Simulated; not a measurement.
# CH$_{6}$BFOSi (charge +4): single-point calculation

The run: single-point calculation of CH$_{6}$BFOSi, charge +4. Method and program: UKS wB97M-V/6-31++G**.

Some settings of this run were made unusual or wrong on purpose. The geometry comes from this level: PBE0-D4/def2-TZVP.

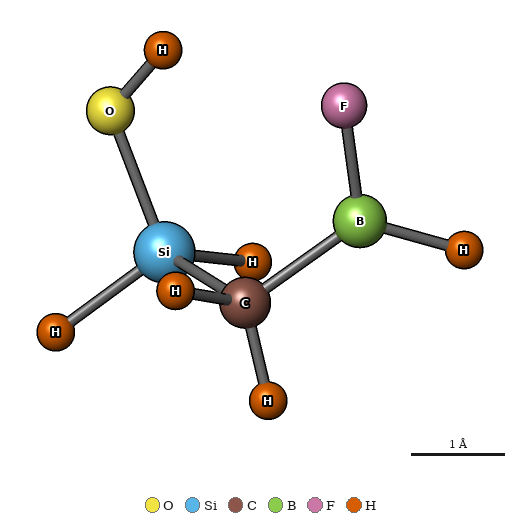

Figure 1. The structure as given in the input (ball-and-stick view, seen at a tilt).

### Input
```yaml
crystal:
  periodic: [false, false, false]
  atoms:
    - {symbol: O, position_ang: [-1.910946, -0.181874, 0.740219]}
    - {symbol: Si, position_ang: [-0.450061, -0.934867, 0.680180]}
    - {symbol: C, position_ang: [0.908601, 0.296156, 0.239496]}
    - {symbol: B, position_ang: [0.669949, 0.826696, -1.184652]}
    - {symbol: F, position_ang: [-0.296981, 1.727795, -1.382527]}
    - {symbol: H, position_ang: [-2.122318, 0.440093, 0.041657]}
    - {symbol: H, position_ang: [-0.443872, -2.041171, -0.317009]}
    - {symbol: H, position_ang: [-0.219982, -1.497492, 2.031184]}
    - {symbol: H, position_ang: [0.824002, 1.083787, 0.996477]}
    - {symbol: H, position_ang: [1.867073, -0.219457, 0.342946]}
    - {symbol: H, position_ang: [1.239934, 0.443434, -2.167471]}
basis:
  gaussian: {orbitals: "6-31++G**", point_charges: [{charge: 1.00, position_ang: [5.344, 0.654, -0.943]}]}
total_charge: 4
magnetization: {spin_polarized: true, initial_magnetization: 0}
hamiltonian: {xc: {name: wB97M-V}}
```

Run on 4 threads of Intel Xeon, 15 GiB of memory available, shared host.

Run as:
```bash
dft run in.yaml --threads 4 --pin off --events-out ev --progress --plain --max-ram 10444MiB
```

### What the program printed
```
Functional definition: wB97M-V
  name "wB97M-V"
  cite "Mardirossian & Head-Gordon, J. Chem. Phys. 144, 214110 (2016) doi:10.1063/1.4952647"
  cite "Becke, J. Chem. Phys. 107, 8554 (1997) doi:10.1063/1.475007"
  cite "Vydrov & Van Voorhis, J. Chem. Phys. 133, 244103 (2010) doi:10.1063/1.3521275"
  # Of w^i u^j: cxij and so on, Table III.
  parameter omega = 0.3/bohr
  parameter cx = 0.15
  parameter cx01 = 1.007
  parameter cx10 = 0.259
  parameter css00 = 0.443
  parameter css04 = -1.437
  parameter css10 = -4.535
  parameter css20 = -3.390
  parameter css43 = 4.278
  parameter cos00 = 1.000
  parameter cos10 = 1.358
  parameter cos20 = 2.924
  parameter cos21 = -8.812
  parameter cos60 = -1.390
  parameter cos61 = 9.142
  parameter b = 6.0
  parameter c = 0.01
  gx(w, u) = 1 - cx + cx01*u + cx10*w
  gss(w, u) = css00 + css04*u^4 + css10*w + css20*w^2 + css43*w^4*u^3
  gos(w, u) = cos00 + cos10*w + (cos20 + cos21*u)*w^2 + (cos60 + cos61*u)*w^6
  exchange = spin_sum(e_x_unif_sr(omega)*gx(b97_w, b97_u_x)) + cx*exact_x_sr(omega) + exact_x_lr(omega)
  correlation = spin_sum(e_c_pw_mod_same_spin*gss(b97_w, b97_u_same))
      + integral(e_c_pw_mod_opposite_spin*gos(b97_w_opposite, b97_u_opposite)) + vv10(b, c)
1284 factors; their error is unknown
344 factors; integrals over basis functions are off by at most 1.2e-5 eV
mean field evaluation 1: about -14300.3120 eV, gradient 1.1e2 eV
mean field evaluation 2: about -13813.9362 eV, gradient 2.4e2 eV
mean field evaluation 4: about -14333.8532 eV, gradient 7.8e1 eV
mean field evaluation 8: about -14360.1883 eV, gradient 2.5e0 eV
mean field evaluation 16: about -14360.3397 eV, gradient 2.2e-1 eV
mean field evaluation 32: about -14360.3401 eV, gradient 7.4e-5 eV
mean field evaluation 64: about -14358.8469 eV, gradient 1.7e1 eV
mean field evaluation 96: about -14361.2614 eV, gradient 5.4e-4 eV
mean field evaluation 128: about -14361.2699 eV, gradient 1.8e-2 eV
mean field evaluation 160: about -14361.2701 eV, gradient 3.2e-5 eV
mean field -14361.64194427 eV, -527.7806067812 hartree, gradient 1.7e-5 eV, S^2 1.695632; 12 other end points of the search recorded, 0 dependent functions left out
reference -14361.64205657 eV, -527.7806109083 hartree; 22, 22 occupied and 113, 113 virtual orbitals, 1284 factors
Total energy: -14361.64205657 eV, -527.7806109083 hartree
```

### Outcome

| quantity | value |
| --- | --- |
| outcome | converged |
| total energy | −14361.6421 eV |
| ⟨S²⟩ | 1.696 |
| SCF solution under orbital rotations | stable |
| wall time | 66 s (CPU time 4.2 min) |
| peak memory | 0.89 GiB |

### Diagnosis

A setting was made wrong on purpose: charge. The run converged all the same; its numbers are those of the faulty input and shouldn't be used. ⟨S²⟩ is 1.70 against 0.00 for a pure state: the solution is spin-contaminated.
